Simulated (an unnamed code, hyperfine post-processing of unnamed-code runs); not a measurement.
# Reading the 7Li spectrum of LiMnPO4

Calculated values: DFT, r2SCAN, plane-wave PAW, default files (PAW set soft_2), collinear spin, scalar-relativistic (unnamed code), contact and point-dipole shifts scaled to 298 K with Θ = 0 K (a pure Curie law); spin-only moments, above the ordering temperature.

```
Mn P O Li
1.0
     7.82851    0.00000    0.00000
     0.00000    6.02193    0.00000
    -3.91355    0.00000    7.75551
Mn P O Li
4 4 16 4
Direct
  0.89937 0.48356 0.19382
  0.10063 0.48356 0.80618
  0.70555 0.98356 0.80619
  0.29445 0.98356 0.19381
  0.92188 0.98333 0.25531
  0.33342 0.48333 0.25530
  0.66658 0.48333 0.74470
  0.07812 0.98333 0.74469
  0.79813 0.48348 0.65110
  0.85298 0.98348 0.65110
  0.14702 0.98348 0.34890
  0.20187 0.48348 0.34890
  0.85183 0.77011 0.30903
  0.45719 0.27011 0.30901
  0.54281 0.27011 0.69099
  0.14817 0.77011 0.69097
  0.85170 0.19672 0.30869
  0.45697 0.69672 0.30867
  0.54303 0.69672 0.69133
  0.14830 0.19672 0.69131
  0.85512 0.98284 0.06146
  0.79365 0.48285 0.93854
  0.20635 0.48285 0.06146
  0.14488 0.98284 0.93854
  0.73612 0.23349 0.47214
  0.73599 0.73347 0.47215
  0.26401 0.73347 0.52785
  0.26388 0.23349 0.52786
```

7Li MAS at 9.4 T (155.6 MHz), 60 kHz, 298 K; contact and dipolar shift alone, no orbital or quadrupolar part; lines under 1.5 % of the strongest are left out. Lines of the NMR spectrum (strongest = 100):

```
position (ppm)  intensity
       -2193.4        2.2
       -1807.7        7.6
       -1421.9         21
       -1036.2         37
        -650.5         53
        -264.8         20
         120.9         56
         506.7        100
         892.4         87
        1278.1         25
        1663.8        6.0
```

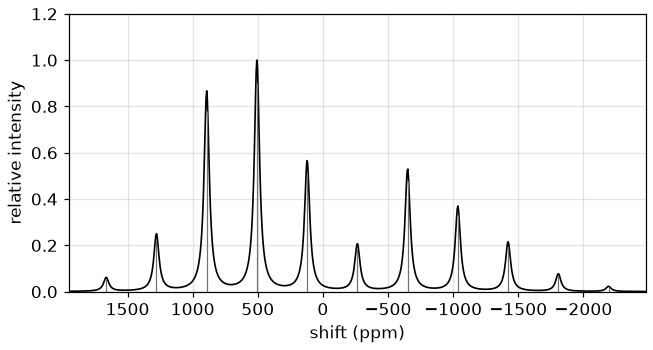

The NMR spectrum, broadened with Lorentzians of width 48 ppm; bars mark the lines.

**Question.** Which lines are isotropic ones rather than spinning sidebands, and which Li atoms give them?

Sidebands are spaced by 386 ppm (the spinning rate over the resonance of 155.6 MHz). An isotropic line need not be the tallest: it is the area-weighted centre of its own family of sidebands, and the one that stays put when the rate is changed. Isotropic shifts: 121 ppm for atom 25 and the 3 atoms equivalent to it (4 Mn through links of 107° (2) and 118° (2)), reduced anisotropy -1864 ppm.

Measured cost: 3.2 min on 4 threads of Arm Neoverse V1, shared host (unnamed code, SCF and fields at the nuclei, r2SCAN, spin-polarised, LiMnPO4, 28 atoms, k-mesh 3×4×3, cutoff 500 eV).

[Logs are printed without paths, hosts, clocks, repeated set-up lines and the standing remarks that a program may print on its own settings, such as how far it seeks lower states.]

[Hosts, paths, dates, database ids (printed as entryN), source tags and the programs' standing remarks are cut or masked in the printed files.]
